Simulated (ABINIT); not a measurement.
Workfunction calculation of W (part 1 of 2)

The run: workfunction calculation of W (slab, 5 atoms in the cell). Method and program: Kohn-Sham DFT of a periodic cell, PBE, JTH PAW PBE v2.0, no spin polarisation (ABINIT 10.8.3).

The structure derives from an entry of the Crystallography Open Database.

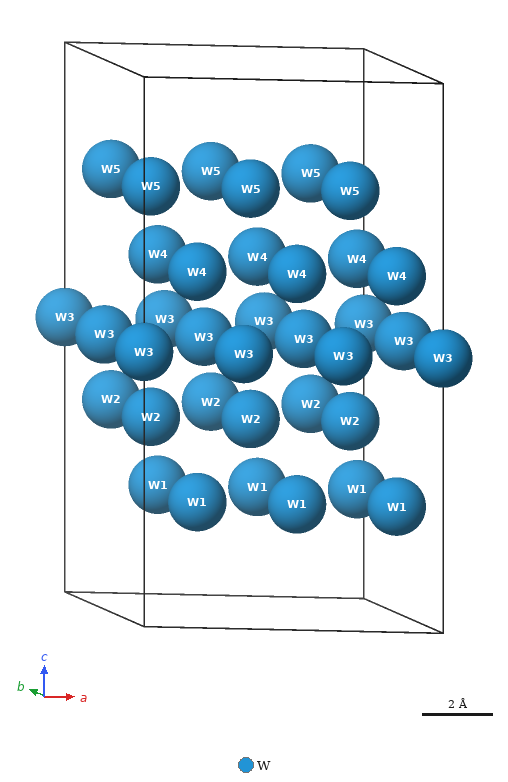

Fig. 1: The structure as given in the input (spheres-only view of the 3 × 2 repeat of the cell, with the vacuum cut short, seen slightly off an axis; atoms are numbered from 1 in the order of the input).

## The input
```
# Pseudopotentials
pp_dirpath "./"
pseudos "W.GGA_PBE-JTH.xml"

# Structure
acell 3*1.0 Angstrom
rprim
     2.8708535300     0.0000000000     0.0000000000
    -1.4354267700     2.4862320900     0.0000000000
     0.0000000000     0.0000000000    24.3761683900
ntypat 1
znucl 74
natom 5
typat 1 1 1 1 1
xred
     0.6666666700     0.3333333300     0.3153278400
     0.3333333300     0.6666666700     0.4094793700
     0.0000000000     0.0000000000     0.5000000000
     0.6666666700     0.3333333300     0.5905206300
     0.3333333300     0.6666666700     0.6846721600
chkprim 0
chksymtnons 0
tolsym 1.0e-6

# Plane-wave basis
ecut 435.382180 eV
pawecutdg 32.0
pawxcdev 0

# k points
kptopt 1
ngkpt 11 11 1
nshiftk 1
shiftk 0.0 0.0 0.0

# Exchange and correlation
ixc 11

# Bands and occupations
nband 42
occopt 3
tsmear 0.00183747

# SCF cycle
nstep 120
tolvrs 1.0e-9

# Output
iomode 3
prtwf 0
prteig 0
prtebands 0
enunit 1
prtvol 2
prtden 1
prtvha 1
prtvclmb 1
prtpot 1
```

Launch command:
```bash
mpirun --bind-to none -np 4 abinit run.abi > log 2>&1
```

## The program's output
```
.Version 10.8.3 of ABINIT
 Symmetries : space group P-3 m 1 (#164); Bravais hP (primitive hexag.)
================================================================================
 Values of the parameters that define the memory need of the present run
     intxc =       0    ionmov =       0      iscf =      17    lmnmax =      18
     lnmax =       6     mgfft =     180  mpssoang =       3    mqgrid =   11731
     natom =       5  nloc_mem =       2    nspden =       1   nspinor =       1
    nsppol =       1      nsym =      12    n1xccc =       1    ntypat =       1
    occopt =       3   xclevel =       2
       mpw =        3647          nfft =       72000          nkpt =          16
Pmy_natom=         2
 PAW method is used; the additional fine FFT grid is defined by:
   mgfftf=       240    nfftf =    216000
================================================================================
================================================================================

--------------------------------------------------------------------------------
------------- Echo of variables that govern the present computation ------------
--------------------------------------------------------------------------------
 -outvars: echo values of preprocessed input variables --------
            acell      1.8897261259E+00  1.8897261259E+00  1.8897261259E+00 Bohr
              amu      1.83850000E+02
          chkprim           0
      chksymtnons           0
             ecut      1.60000000E+01 Hartree
           enunit           1
              ixc          11
         kptrlatt       11    0    0      0   11    0      0    0    1
          kptrlen      5.96763961E+01
            natom           5
            nband          42
            ngfft          20      20     180
          ngfftdg          30      30     240
             nkpt          16
            nstep         120
             nsym          12
           ntypat           1
           occopt           3
        pawecutdg      3.20000000E+01 Hartree
         pawxcdev           0
        prtebands           0
           prteig           0
           prtpot           1
         prtvclmb           1
           prtvha           1
           prtvol           2
            prtwf           0
            rprim      2.8708535300E+00  0.0000000000E+00  0.0000000000E+00
                      -1.4354267700E+00  2.4862320900E+00  0.0000000000E+00
                       0.0000000000E+00  0.0000000000E+00  2.4376168390E+01
          spgroup         164
           tolsym      1.00000000E-06
           tolvrs      1.00000000E-09
           tsmear      1.83747000E-03 Hartree
            typat      1  1  1  1  1
           useylm           1
           xangst      1.4354267633E+00  8.2874403000E-01  7.6864845259E+00
                      -3.3333330823E-09  1.6574880600E+00  9.9815380754E+00
                       1.3280365326E-16  2.3002267591E-16  1.2188084195E+01
                       1.4354267633E+00  8.2874403000E-01  1.4394630315E+01
                      -3.3333330823E-09  1.6574880600E+00  1.6689683864E+01
            xcart      2.7125634565E+00  1.5660992452E+00  1.4525350625E+01
                      -6.2990866120E-09  3.1321984904E+00  1.8862373278E+01
                       2.5096253318E-16  4.3467986021E-16  2.3032141128E+01
                       2.7125634565E+00  1.5660992452E+00  2.7201908978E+01
                      -6.2990866120E-09  3.1321984904E+00  3.1538931631E+01
             xred      6.6666666667E-01  3.3333333333E-01  3.1532784000E-01
                       3.3333333333E-01  6.6666666667E-01  4.0947937000E-01
                       9.2518585385E-17  9.2518585385E-17  5.0000000000E-01
                       6.6666666667E-01  3.3333333333E-01  5.9052063000E-01
                       3.3333333333E-01  6.6666666667E-01  6.8467216000E-01
            znucl       74.00000

================================================================================

 chkinp: Checking input parameters for consistency.

================================================================================
== DATASET  1 ==================================================================

--- !DatasetInfo
iteration_state: {dtset: 1, }
dimensions: {natom: 5, nkpt: 16, mband: 42, nsppol: 1, nspinor: 1, nspden: 1, mpw: 3647, }
cutoff_energies: {ecut:  16.0, pawecutdg:  32.0, }
electrons: {nelect:   7.00000000E+01, charge:   0.00000000E+00, occopt:   3.00000000E+00, tsmear:   1.83747000E-03, }
meta: {optdriver: 0, ionmov: 0, optcell: 0, iscf: 17, paral_kgb: 0, }
...

 Exchange-correlation functional for the present dataset will be:
  GGA: Perdew-Burke-Ernzerhof functional - ixc=11
  J.P.Perdew, K.Burke, M.Ernzerhof, PRL 77, 3865 (1996)

 Real(R)+Recip(G) space primitive vectors, cartesian coordinates (Bohr,Bohr^-1):
 R(1)=  5.4251269  0.0000000  0.0000000  G(1)=  0.1843275  0.1064215  0.0000000
 R(2)= -2.7125635  4.6982977  0.0000000  G(2)=  0.0000000  0.2128430  0.0000000
 R(3)=  0.0000000  0.0000000 46.0642823  G(3)=  0.0000000  0.0000000  0.0217088
 Unit cell volume ucvol=  1.1741261E+03 bohr^3
 Angles (23,13,12)=  9.00000000E+01  9.00000000E+01  1.20000000E+02 degrees

 Coarse grid specifications (used for wave-functions):

 getcut: wavevector=  0.0000  0.0000  0.0000  ngfft=  20  20 180
         ecut(hartree)=     16.000   => boxcut(ratio)=   2.04736

 Fine grid specifications (used for densities):

 getcut: wavevector=  0.0000  0.0000  0.0000  ngfft=  30  30 240
         ecut(hartree)=     32.000   => boxcut(ratio)=   2.04601

--- Pseudopotential description ------------------------------------------------
- pspini: atom type   1  psp file is ./W.GGA_PBE-JTH.xml
 Pseudopotential format is: paw10
 basis_size (lnmax)=  6 (lmn_size= 18), orbitals=   0   0   1   1   2   2
 Spheres core radius: rc_sph= 2.41188978
 Shapefunction is BESSEL type: shapef(r,l)=aa(1,l)*jl(q(1,l)*r)+aa(2,l)*jl(q(2,l)*r)
 Radius for shape functions =  2.10354610
 Compensation charge density is not taken into account in XC energy/potential

   1.64753878E+04                                ecore*ucvol(ha*bohr**3)
--------------------------------------------------------------------------------

================================================================================

--- !BeginCycle
iteration_state: {dtset: 1, }
solver: {iscf: 17, nstep: 120, nline: 4, wfoptalg: 10, }
tolerances: {tolvrs: 1.00E-09, }
...

     iter   Etot(hartree)      deltaE(h)  residm     nres2
 ETOT  1  -341.44303952914    -3.414E+02 1.643E+00 6.923E+00
 ETOT  2  -345.01663073858    -3.574E+00 2.271E-02 4.207E+00
 ETOT  3  -345.00384015540     1.279E-02 7.615E-03 1.212E+00
 ETOT  4  -345.00329042319     5.497E-04 1.133E-02 2.655E+00
 ETOT  5  -344.99059930859     1.269E-02 2.683E-03 1.363E-01
 ETOT  6  -344.99048390878     1.154E-04 1.496E-03 6.823E-02
 ETOT  7  -344.98928139215     1.203E-03 6.814E-04 3.152E-02
 ETOT  8  -344.98883259822     4.488E-04 7.645E-04 1.521E-02
 ETOT  9  -344.98855780115     2.748E-04 2.127E-04 1.915E-02
 ETOT 10  -344.98815671590     4.011E-04 4.696E-04 6.623E-03
 ETOT 11  -344.98791528115     2.414E-04 1.101E-04 4.723E-03
 ETOT 12  -344.98767719054     2.381E-04 2.260E-04 3.065E-03
 ETOT 13  -344.98751928087     1.579E-04 8.081E-05 2.491E-03
 ETOT 14  -344.98721880867     3.005E-04 1.290E-04 1.832E-03
 ETOT 15  -344.98702692326     1.919E-04 6.493E-05 1.498E-03
 ETOT 16  -344.98680799388     2.189E-04 7.829E-05 1.238E-03
 ETOT 17  -344.98675328912     5.470E-05 5.086E-05 1.137E-03
 ETOT 18  -344.98662887775     1.244E-04 4.684E-05 9.856E-04
 ETOT 19  -344.98651043616     1.184E-04 4.021E-05 8.456E-04
 ETOT 20  -344.98635616145     1.543E-04 2.837E-05 6.554E-04
 ETOT 21  -344.98619952579     1.566E-04 3.129E-05 4.532E-04
 ETOT 22  -344.98599526596     2.043E-04 1.714E-05 1.344E-04
 ETOT 23  -344.98598226478     1.300E-05 2.405E-05 5.043E-05
 ETOT 24  -344.98598160573     6.591E-07 1.066E-05 5.045E-05
 ETOT 25  -344.98600100106    -1.940E-05 1.840E-05 1.603E-05
 ETOT 26  -344.98602924556    -2.824E-05 7.677E-06 1.633E-06
 ETOT 27  -344.98603031820    -1.073E-06 1.403E-05 1.246E-06
 ETOT 28  -344.98603263161    -2.313E-06 6.869E-06 3.148E-07
 ETOT 29  -344.98603288783    -2.562E-07 1.063E-05 2.061E-07
 ETOT 30  -344.98603319592    -3.081E-07 6.913E-06 8.918E-08
 ETOT 31  -344.98603327249    -7.657E-08 8.021E-06 3.213E-08
 ETOT 32  -344.98603330370    -3.121E-08 6.935E-06 1.441E-08
 ETOT 33  -344.98603331382    -1.012E-08 8.009E-06 7.635E-09
 ETOT 34  -344.98603331422    -3.955E-10 6.924E-06 4.840E-09
 ETOT 35  -344.98603331394     2.797E-10 7.978E-06 3.605E-09
 ETOT 36  -344.98603331324     7.001E-10 6.880E-06 3.391E-09
 ETOT 37  -344.98603331256     6.720E-10 7.907E-06 3.371E-09
 ETOT 38  -344.98603331280    -2.408E-10 6.804E-06 3.198E-09
 ETOT 39  -344.98603331392    -1.118E-09 7.800E-06 2.750E-09
 ETOT 40  -344.98603331643    -2.503E-09 6.696E-06 1.915E-09
 ETOT 41  -344.98603331847    -2.045E-09 7.658E-06 1.226E-09
 ETOT 42  -344.98603332039    -1.923E-09 6.559E-06 5.265E-10

 At SCF step   42       nres2   =  5.27E-10 < tolvrs=  1.00E-09 =>converged.

 Cartesian components of stress tensor (hartree/bohr^3)
  sigma(1 1)=  1.23893483E-04  sigma(3 2)=  0.00000000E+00
  sigma(2 2)=  1.23893459E-04  sigma(3 1)=  0.00000000E+00
  sigma(3 3)= -4.02231384E-05  sigma(2 1)=  2.42836257E-11

--- !ResultsGS
iteration_state: {dtset: 1, }
comment   : Summary of ground state results
lattice_vectors:
- [  5.4251269,   0.0000000,   0.0000000, ]
- [ -2.7125635,   4.6982977,   0.0000000, ]
- [  0.0000000,   0.0000000,  46.0642823, ]
lattice_lengths: [   5.42513,    5.42513,   46.06428, ]
lattice_angles: [ 90.000,  90.000, 120.000, ] # degrees, (23, 13, 12)
lattice_volume:   1.1741261E+03
convergence: {deltae: -1.923E-09, res2:  5.265E-10, residm:  6.559E-06, diffor: null, }
etotal    :  -3.44986033E+02
entropy   :   0.00000000E+00
fermie    :   6.25287477E-02
cartesian_stress_tensor: # hartree/bohr^3
- [  1.23893483E-04,   2.42836257E-11,   0.00000000E+00, ]
- [  2.42836257E-11,   1.23893459E-04,   0.00000000E+00, ]
- [  0.00000000E+00,   0.00000000E+00,  -4.02231384E-05, ]
pressure_GPa:  -2.0356E+00
xred      :
- [  6.6667E-01,   3.3333E-01,   3.1533E-01,  W]
- [  3.3333E-01,   6.6667E-01,   4.0948E-01,  W]
- [  9.2519E-17,   9.2519E-17,   5.0000E-01,  W]
- [  6.6667E-01,   3.3333E-01,   5.9052E-01,  W]
- [  3.3333E-01,   6.6667E-01,   6.8467E-01,  W]
cartesian_forces: # hartree/bohr
- [ -3.17650254E-27,   2.93432734E-27,  -2.93515597E-03, ]
- [  1.19118845E-27,  -9.62826159E-28,  -2.52600018E-03, ]
- [ -0.00000000E+00,  -4.40149102E-27,  -2.60208521E-19, ]
- [  3.97062817E-28,  -1.42131481E-27,   2.52600018E-03, ]
- [  1.58825127E-27,   3.85130465E-27,   2.93515597E-03, ]
force_length_stats: {min:   2.60208521E-19, max:   2.93515597E-03, mean:   2.18446246E-03, }
...

 Integrated electronic density in atomic spheres:
 ------------------------------------------------
 Atom  Sphere_radius  Integrated_density
    1        2.41189         11.58102827
    2        2.41189         11.73916244
    3        2.41189         11.79335660
    4        2.41189         11.73916244
    5        2.41189         11.58102827

================================================================================

 ----iterations are completed or convergence reached----

 Mean square residual over all n,k,spin=   14.704E-09; max=  65.587E-07
   0.0000  0.0000  0.0000    1  2.88779E-09 kpt; spin; max resid(k); each band:
  1.16E-14 1.20E-14 2.21E-15 1.11E-15 1.52E-15 4.27E-15 3.82E-15 8.47E-15
  3.34E-15 5.54E-15 5.42E-15 4.91E-15 4.91E-15 5.31E-15 5.03E-15 4.64E-15
  4.64E-15 4.52E-15 4.49E-15 2.67E-15 1.04E-14 3.50E-14 5.05E-14 3.14E-14
  8.62E-15 4.21E-13 1.92E-13 1.34E-15 1.88E-15 7.77E-13 1.79E-15 1.79E-15
  6.04E-16 8.40E-16 1.31E-15 7.38E-16 7.24E-16 1.27E-16 1.26E-16 5.54E-13
  6.16E-13 2.89E-09
   0.0909  0.0000  0.0000    1  3.02026E-07 kpt; spin; max resid(k); each band:
  1.16E-14 1.19E-14 2.07E-15 1.03E-15 1.53E-15 4.39E-15 4.03E-15 7.89E-15
  4.51E-15 5.82E-15 5.19E-15 5.43E-15 5.04E-15 5.68E-15 5.04E-15 4.92E-15
  4.80E-15 4.52E-15 4.85E-15 2.63E-15 1.00E-14 3.10E-14 4.57E-14 2.84E-14
  8.91E-15 1.53E-13 2.67E-14 6.58E-15 4.99E-13 6.09E-14 2.02E-15 2.58E-15
  4.84E-14 3.36E-13 9.24E-16 2.26E-13 6.68E-13 1.23E-15 2.71E-14 2.18E-16
  9.10E-13 3.02E-07
   0.1818  0.0000  0.0000    1  2.51501E-11 kpt; spin; max resid(k); each band:
  1.15E-14 1.22E-14 1.83E-15 8.96E-16 1.40E-15 4.27E-15 4.65E-15 6.85E-15
  7.25E-15 6.21E-15 5.73E-15 6.40E-15 2.84E-15 5.22E-15 5.28E-15 4.39E-15
  5.13E-15 4.82E-15 5.38E-15 2.61E-15 7.65E-15 2.05E-14 3.69E-14 2.25E-14
  1.29E-14 1.79E-14 1.85E-14 3.56E-14 1.49E-13 1.46E-13 5.89E-14 1.10E-13
  1.58E-13 2.08E-15 5.56E-13 2.80E-15 5.12E-13 4.67E-15 4.98E-15 4.85E-13
  2.35E-13 2.52E-11
   0.2727  0.0000  0.0000    1  7.60029E-07 kpt; spin; max resid(k); each band:
  1.19E-14 1.25E-14 1.45E-15 7.23E-16 1.09E-15 4.87E-15 6.41E-15 5.39E-15
  8.36E-15 6.42E-15 6.35E-15 6.17E-15 4.44E-15 5.69E-15 5.63E-15 4.34E-15
  5.76E-15 4.80E-15 6.06E-15 2.64E-15 4.58E-15 9.64E-15 1.56E-14 1.83E-14
  1.52E-14 7.50E-15 1.37E-14 4.17E-14 1.41E-14 1.07E-13 1.16E-13 6.57E-14
  1.08E-13 9.66E-14 2.09E-15 5.26E-14 2.31E-15 6.23E-15 7.57E-13 7.66E-13
  1.38E-14 7.60E-07
   0.3636  0.0000  0.0000    1  1.45934E-07 kpt; spin; max resid(k); each band:
  1.24E-14 1.24E-14 9.40E-16 5.21E-16 7.92E-16 4.39E-15 7.76E-15 9.08E-15
  8.99E-15 5.80E-15 1.13E-14 7.67E-15 5.45E-15 7.07E-15 6.07E-15 4.75E-15
  4.32E-15 6.88E-15 6.72E-15 2.93E-15 2.95E-15 1.35E-15 4.80E-15 9.52E-15
  2.88E-15 1.29E-14 7.60E-15 1.67E-14 5.35E-14 1.19E-14 6.69E-14 1.09E-15
  1.65E-14 8.84E-14 7.50E-14 3.68E-15 3.84E-14 5.48E-15 4.13E-13 6.05E-13
  5.75E-15 1.46E-07
   0.4545  0.0000  0.0000    1  1.74451E-06 kpt; spin; max resid(k); each band:
  1.27E-14 1.28E-14 5.26E-16 3.36E-16 6.67E-16 7.29E-15 8.53E-15 1.10E-14
  1.14E-14 5.41E-15 9.40E-15 8.40E-15 8.02E-15 6.79E-15 4.41E-15 5.09E-15
  5.08E-15 8.29E-15 6.83E-15 3.54E-15 2.28E-15 1.57E-15 1.52E-15 4.49E-15
  3.51E-15 4.65E-15 4.19E-15 9.91E-15 1.68E-14 1.00E-15 3.71E-14 5.89E-15
  1.02E-14 2.40E-15 6.21E-14 4.02E-14 9.68E-15 5.69E-14 7.07E-15 2.28E-13
  2.95E-13 1.74E-06
   0.0909  0.0909  0.0000    1  3.66483E-07 kpt; spin; max resid(k); each band:
  1.15E-14 1.21E-14 1.87E-15 9.39E-16 1.46E-15 4.26E-15 4.42E-15 7.15E-15
  6.70E-15 2.44E-15 6.05E-15 5.85E-15 2.87E-15 5.62E-15 6.16E-15 5.63E-15
  5.44E-15 5.73E-15 4.92E-15 2.71E-15 8.11E-15 2.34E-14 3.86E-14 2.61E-14
  8.59E-15 5.10E-14 6.14E-15 9.78E-15 2.53E-13 9.68E-14 7.17E-14 1.20E-13
  5.84E-14 2.14E-14 5.84E-13 4.39E-13 7.48E-13 3.37E-15 4.95E-15 3.66E-14
  1.51E-14 3.66E-07
   0.1818  0.0909  0.0000    1  6.55874E-06 kpt; spin; max resid(k); each band:
  1.22E-14 1.24E-14 1.59E-15 7.91E-16 1.20E-15 4.45E-15 5.41E-15 5.75E-15
  8.04E-15 4.71E-15 6.80E-15 6.23E-15 4.44E-15 5.97E-15 5.94E-15 5.58E-15
  5.62E-15 5.29E-15 5.33E-15 2.89E-15 5.39E-15 1.39E-14 2.50E-14 1.84E-14
  1.21E-14 4.94E-15 1.92E-14 3.88E-14 4.39E-14 1.15E-13 4.19E-14 3.33E-14
  9.83E-14 9.19E-14 2.58E-13 2.67E-13 1.55E-13 4.06E-13 3.33E-13 4.92E-13
  1.84E-12 6.56E-06
   0.2727  0.0909  0.0000    1  2.23205E-11 kpt; spin; max resid(k); each band:
  1.29E-14 1.22E-14 1.10E-15 6.03E-16 9.29E-16 5.34E-15 5.99E-15 8.02E-15
  8.46E-15 9.93E-15 5.29E-15 6.92E-15 5.96E-15 6.50E-15 6.28E-15 5.70E-15
```

The ABINIT run behind this took 89 s of wall time on 4 MPI ranks of Arm Neoverse V2. The host was shared with other jobs, which can slow a run.
